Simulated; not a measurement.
The input:

```
crystal:
  lattice:
    - [5.1830249059, 0.0, 0.0]
    - [0.0, 5.1830249059, 0.0]
    - [0.0, 0.0, 5.657974754]
  atoms:
    - { symbol: Pd, position: [0.7676322685, 0.3511558365, 0.8427008147] }
    - { symbol: Pd, position: [0.8511558365, 0.2676322685, 0.3427008147] }
    - { symbol: Pd, position: [0.1488441635, 0.7323677315, 0.3427008147] }
    - { symbol: Pd, position: [0.6488441635, 0.7676322685, 0.1572991853] }
    - { symbol: Pd, position: [0.2676322685, 0.1488441635, 0.6572991853] }
    - { symbol: Pd, position: [0.7323677315, 0.8511558365, 0.6572991853] }
    - { symbol: Pd, position: [0.2323677315, 0.6488441635, 0.8427008147] }
    - { symbol: Pd, position: [0.3511558365, 0.2323677315, 0.1572991853] }
    - { symbol: S, position: [0.5, 0.5, 0.5] }
    - { symbol: S, position: [0.0, 0.0, 0.0] }
basis:
  ecutwfc: 500
kpoints:
  mp_grid: { grid: [8, 8, 8] }
  band_path:
    path:
      - [[0.0, 0.0, 0.0], [0.0, 0.5, 0.0], [0.5, 0.5, 0.0], [0.0, 0.0, 0.0], [0.0, 0.0, 0.5], [0.0, 0.5, 0.5], [0.5, 0.5, 0.5], [0.0, 0.0, 0.5]]
      - [[0.0, 0.5, 0.0], [0.0, 0.5, 0.5]]
      - [[0.5, 0.5, 0.0], [0.5, 0.5, 0.5]]
    npoints: 14
hamiltonian:
  xc: r2scan
scf:
  occupations: { method: gaussian, width: 0.1 }
  n_extra_bands: 25
output:
  forces: true
  stress: true
  eigenvalues: true
  populations: true
  dos: { projected: true, de: 0.02, nscf_kmesh: { grid: [10, 10, 10] } }
  bader: true
  write_density: true
  write_potential: true
  elf: true
  volumetric_format: npy
```

Command:
```bash
dft run input.yaml --threads 1 --pin off --max-ram 2560MiB --backend cpu --events-out ev --progress --plain --runs-dir out
```

What does the calculation give for the electronic structure? The path is Γ–X–M–Γ–Z–R–A–Z|X–R|M–A.

A metal: 4 bands cross the Fermi level along this path. At Γ the nearest levels lie 0.45 eV below and 0.13 eV above the Fermi level. The density of states at the Fermi level is about 5.1 per eV and cell (mean within 0.25 eV), or 0.51 per atom. By projected weight, the states within 0.3 eV of the Fermi level are Pd 4d (80 %) and S 3p (20 %).

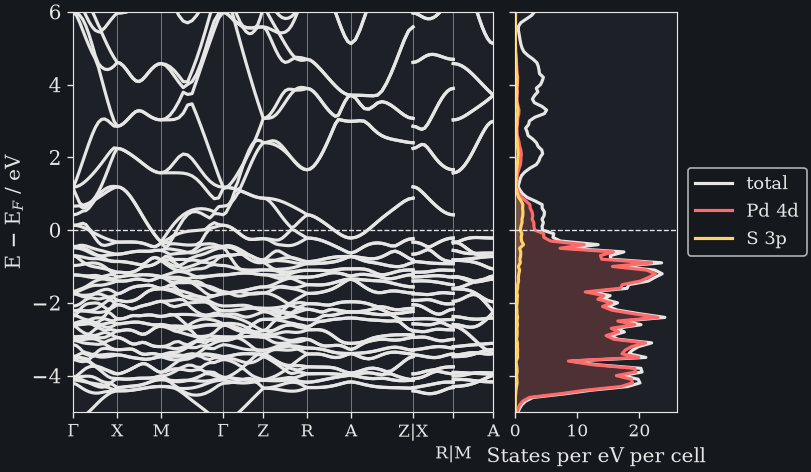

Band structure and density of states. Energies are counted from the Fermi level. The partial curves are projected on Löwdin-orthogonalised atomic shells; they sum to less than the total at higher energies, where shells without a projector contribute.

Time and hardware: the r2SCAN single point behind this (10 atoms in its input) took 11 min of wall time on one thread of Intel Xeon at 2.7 GHz, with a peak memory of 1.9 GiB. The host was shared, so the time is rough. The program was a development build.
